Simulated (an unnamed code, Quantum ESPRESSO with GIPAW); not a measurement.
# Al2Si2O5(OH)4: NMR parameters from first principles, part 2 of 2

Aim: the magnetic shielding tensor of every site in Al2Si2O5(OH)4 and the field gradients at its nuclei.

Quantum ESPRESSO with GIPAW; PBEsol.

So far. Step 3 (Magnetic response): In this run the largest span is that of O(5) (site symmetry m), with principal values 165.1, 173.1 and 237.7 ppm. On O(1) the most shielded direction lies 4° off its short bond to H.

## 4. Field gradients

Level of this step: DFT, PBEsol, plane-wave PAW, default files, scalar-relativistic, field gradients (unnamed code).

2H, 27Al and 17O have a quadrupole moment, which couples to the field gradient and broadens the lines. The gradient is a property of the ground-state density and needs no response; it is taken from a second code that counts the whole PAW charge. C_Q = eQV_zz/h, with Q = 0.00285783 barn for 2H, 0.1466 barn for 27Al, -0.02558 barn for 17O.

This step: DFT, PBEsol, plane-wave PAW, default files (PAW set soft_2), scalar-relativistic, field gradients (unnamed code), on the same atoms.

input.yaml

```yaml
crystal:
  lattice:
    - [2.624023, -4.509579, 0.0]
    - [2.624023, 4.509579, 0.0]
    - [-0.229061, 0.0, 7.133833]
  atoms:
    - { symbol: Si, position: [0.3224307432, 0.6643118838, 0.8710526875] }
    - { symbol: Si, position: [0.6643118838, 0.3224307432, 0.8710526875] }
    - { symbol: Al, position: [0.3415847169, 0.0128479695, 0.4849579845] }
    - { symbol: Al, position: [0.0128479695, 0.3415847169, 0.4849579845] }
    - { symbol: O, position: [0.2840516063, 0.2840516063, 0.3493597889] }
    - { symbol: O, position: [0.669912018, 0.0587013457, 0.3576418351] }
    - { symbol: O, position: [0.0587013457, 0.669912018, 0.3576418351] }
    - { symbol: O, position: [0.0601080406, 0.0601080406, 0.6333904923] }
    - { symbol: O, position: [0.6747245132, 0.2957264064, 0.6461672094] }
    - { symbol: O, position: [0.2957264064, 0.6747245132, 0.6461672094] }
    - { symbol: O, position: [0.4896426212, 0.4896426212, 0.945461216] }
    - { symbol: O, position: [0.5116004956, 0.997139959, 0.9657086351] }
    - { symbol: O, position: [0.997139959, 0.5116004956, 0.9657086351] }
    - { symbol: H, position: [0.6565846953, 0.020497112, 0.222320466] }
    - { symbol: H, position: [0.020497112, 0.6565846953, 0.222320466] }
    - { symbol: H, position: [0.3999136495, 0.3999136495, 0.2458777609] }
    - { symbol: H, position: [0.8735222237, 0.8735222237, 0.6278141066] }
kpoints:
  mp_grid: { grid: [4, 4, 3] }
scf:
  occupations: { method: fixed }
hamiltonian:
  xc: pbesol
  pseudopotentials: { kind: paw, frozen_core: stored }
output:
  forces: false
  stress: false
  efg:
    quadrupole_moments_barn: { Al: 0.1466, O: -0.02558, H: 0.00285783 }
```

Started as:

```sh
$ dft run input.yaml --threads 4 --pin off --max-ram 16384MiB --backend cpu --events-out ev --progress --plain --runs-dir out
```

Output:

```text
[... set-up, SCF cycles and energies left out ...]
--- PAW observables at the nuclei: V_zz in 10²¹ V/m², potentials from the cell's mean, atoms counted from 1 ---
  atom   1  Si V_zz =    -1.455201   η = 0.4290   by run symmetry: allowed
  atom   2  Si V_zz =    -1.455201   η = 0.4290   by run symmetry: allowed
  atom   3  Al V_zz =    -1.147759   η = 0.8138   by run symmetry: allowed   C_q = -4.0685 MHz
  atom   4  Al V_zz =    -1.147759   η = 0.8138   by run symmetry: allowed   C_q = -4.0685 MHz
  atom   5  O  V_zz =   +12.602742   η = 0.6412   by run symmetry: allowed   C_q = -7.7951 MHz
  atom   6  O  V_zz =   +11.811581   η = 0.7057   by run symmetry: allowed   C_q = -7.3057 MHz
  atom   7  O  V_zz =   +11.811581   η = 0.7057   by run symmetry: allowed   C_q = -7.3057 MHz
  atom   8  O  V_zz =   +11.876141   η = 0.5399   by run symmetry: allowed   C_q = -7.3457 MHz
  atom   9  O  V_zz =    -5.715745   η = 0.8863   by run symmetry: allowed   C_q = +3.5353 MHz
  atom  10  O  V_zz =    -5.715745   η = 0.8863   by run symmetry: allowed   C_q = +3.5353 MHz
  atom  11  O  V_zz =    +9.107188   η = 0.4537   by run symmetry: allowed   C_q = -5.6330 MHz
  atom  12  O  V_zz =    +8.320100   η = 0.5602   by run symmetry: allowed   C_q = -5.1462 MHz
  atom  13  O  V_zz =    +8.320100   η = 0.5602   by run symmetry: allowed   C_q = -5.1462 MHz
  atom  14  H  V_zz =    +3.901833   η = 0.0578   by run symmetry: allowed   C_q = +0.2696 MHz
  atom  15  H  V_zz =    +3.901833   η = 0.0578   by run symmetry: allowed   C_q = +0.2696 MHz
  atom  16  H  V_zz =    +4.208317   η = 0.0733   by run symmetry: allowed   C_q = +0.2908 MHz
  atom  17  H  V_zz =    +4.032296   η = 0.0438   by run symmetry: allowed   C_q = +0.2786 MHz
[the lines on potentials at the nuclei are left out]
```

Wall time 3 s (4 threads of Arm Neoverse V1, shared host); peak memory 0.49 GiB; 11 s of CPU time.

Among nuclei of half-integer spin the second-order effect is largest for 17O on O(1) (spin 5/2, C_Q -7.80 MHz): at 9.4 T it moves the centre of gravity of the MAS line by -141 ppm from δ_iso, and by a quarter of that at twice the field, by δ_Q = −(3/40)(C_Q/ν0)²(1 + η²/3)[I(I+1) − 3/4]/[I²(2I−1)²] × 10⁶ ppm with ν0 = 54.3 MHz.

## 5. Sites, surroundings and shifts

Spectra are read against a reference compound, and shifts rise as shieldings fall. A slope other than one corrects for the functional's tendency to overstate or understate differences of shielding. For ¹H and ⁷Li, with little paramagnetic shielding, slope and scatter come mostly from geometry, vibration and the shape term.

To turn shieldings into shifts, lines fitted to measured solids are used. 29Si: δ = (325.4 − σ), zero at TMS, fitted to 9 measured values, from BaSiO3, CaAl2Si2H4O10, Li2Si2O5, LiAlSi2O6, Na2Si2O5, SiO2 and SrLi2SiO4, with a scatter of 1.6 ppm r.m.s. (this compound left out), with σ taken with the shape term of a sphere (8.3 ppm here); 1H: δ = (29.71 − σ) / 1.204, zero at TMS, fitted to 11 measured values, from Ca(BH4)2, Ca(OH)2, CsH2PO4, LiBH4, LiH, MgH2, NaH, NaOH and NH4H2PO4, with a scatter of 0.61 ppm r.m.s., with σ taken with the shape term of a sphere (8.3 ppm here). Kinds of site that fitted badly were split off after the misses were seen, so the scatter is that of the points kept.

Covalently bonded atoms count as neighbours within 1.18 times the sum of their radii. Otherwise a cation's neighbours lie within 1.2 times its shortest bond (1.3 for large cations, each anion's radius taken off where they differ), and an anion's are the cations that count it.

```
site  atom no.  atoms in cell                       surroundings     bonds (Å)  δ_iso (ppm)  C_Q (MHz)   η_Q
  Si         1              2                           SiO4, Q3  1.61 to 1.64        -92.7          -     -
  Al         3              2                               AlO6  1.86 to 2.04            -      -4.07  0.81
O(1)         5              1             hydroxyl; 3 neighbours  0.97 to 1.87            -      -7.80  0.64
O(2)         6              2             hydroxyl; 3 neighbours  0.98 to 1.87            -      -7.31  0.71
O(3)         8              1             hydroxyl; 3 neighbours  0.98 to 1.93            -      -7.35  0.54
O(4)         9              2   non-bridging on Si; 3 neighbours  1.61 to 2.04            -       3.54  0.89
O(5)        11              1             bridging Si-O-Si, 142°         1.631            -      -5.63  0.45
O(6)        12              2             bridging Si-O-Si, 131°         1.641            -      -5.15  0.56
H(1)        14              2  bound to O, H bond to O at 1.95 Å         0.977         3.01      0.270  0.06
H(2)        16              1  bound to O, H bond to O at 2.21 Å         0.972         2.08      0.291  0.07
H(3)        17              1                         bound to O         0.979         1.34      0.279  0.04
```

By surroundings the O shieldings are non-bridging on Si: 174.4; bridging Si-O-Si: 187.5 to 192.0; hydroxyl: 209.0 to 225.9 ppm. The 3 H sites spread over 2.01 ppm in shielding, from H(1) (least shielded) to H(3).

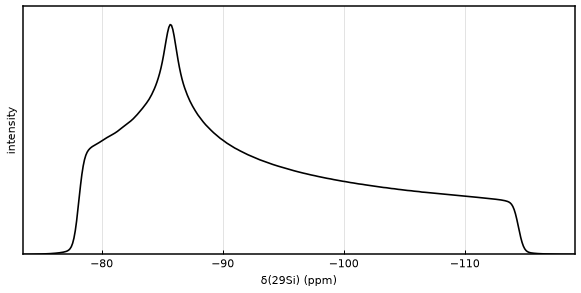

Simulated spectrum: 29Si static powder, 14.1 T (119.4 MHz), lines broadened by 0.8 ppm; rigid lattice, with dipolar and J couplings left out. Most prominent maxima (ppm: height): -85.7: 1.00.

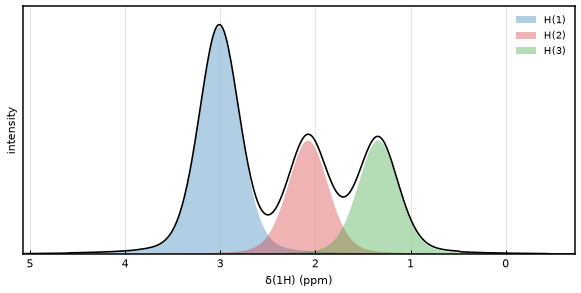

Simulated spectrum: 1H MAS at 60 kHz, 16.4 T (698.3 MHz), lines broadened by 0.5 ppm; rigid lattice, with dipolar and J couplings left out. Lines over 1.5 % of the strongest (ppm: area): 3.01: 1.00, 2.08: 0.50, 1.34: 0.50.

At this broadening the 3 isotropic lines are resolved; in a real sample the residual dipolar coupling among these abundant spins may hide that.

## 6. Summary of results

```yaml
29si_shift: -92.7 ppm
1h_shift: 3.01, 2.08, 1.34 ppm
2h_size_of_c_q: 0.270, 0.291, 0.279 MHz
27al_shielding_without_shape_term: 537.3 ppm
27al_size_of_c_q: 4.07 MHz
17o_shielding_without_shape_term: 174.4, 187.5, 192.0, 209.0, 220.9, 225.9 ppm
17o_size_of_c_q: 3.54, 5.15, 5.63, 7.35, 7.31, 7.80 MHz
```

**Reading.** 29Si has one site (SiO4, Q3), with isotropic shift -92.7 ppm. 1H has 3 sites, in the ratio 2:1:1: H(1) (bound to O, H bond to O at 1.95 Å) at a shift of 3.01, H(2) (bound to O, H bond to O at 2.21 Å) at a shift of 2.08 and H(3) (bound to O) at a shift of 1.34 ppm. No sound run at another cutoff or mesh is at hand, so convergence rests on the f-sum rule and on experience with these files. Hydrogen's values are less sure: spans of ¹H carry errors of some ppm on PAW files, the bulk susceptibility matters on its narrow scale, and it is treated as a fixed classical nucleus at 0 K. In PBE checks against another PAW code, field gradients made this way came out (cores as stored) 4 to 9 % larger on O (three silicas and corundum) and 6 % smaller on Al (corundum alone). This build of gipaw.x prints that it is not audited and that its numbers are no references by themselves. It also reports spline_ps as false although the input sets it; why was not traced. The field gradients use PAW files made for PBE.

[Banner, clock, file and message-heading lines were taken out of the pw.x and gipaw.x logs.]

[Logs are printed without paths, hosts, clocks, repeated set-up lines and the standing remarks that a program may print on its own settings, such as how far it seeks lower states.]

[Hosts, paths, dates, database ids (printed as entryN), source tags and the programs' standing remarks are cut or masked in the printed files.]

[Where no reference line passes its bar on scatter, no shift is given, so a measured shift of this compound may stand uncompared.]

[This study's Quantum ESPRESSO runs used a patched development version (8.0dev).]
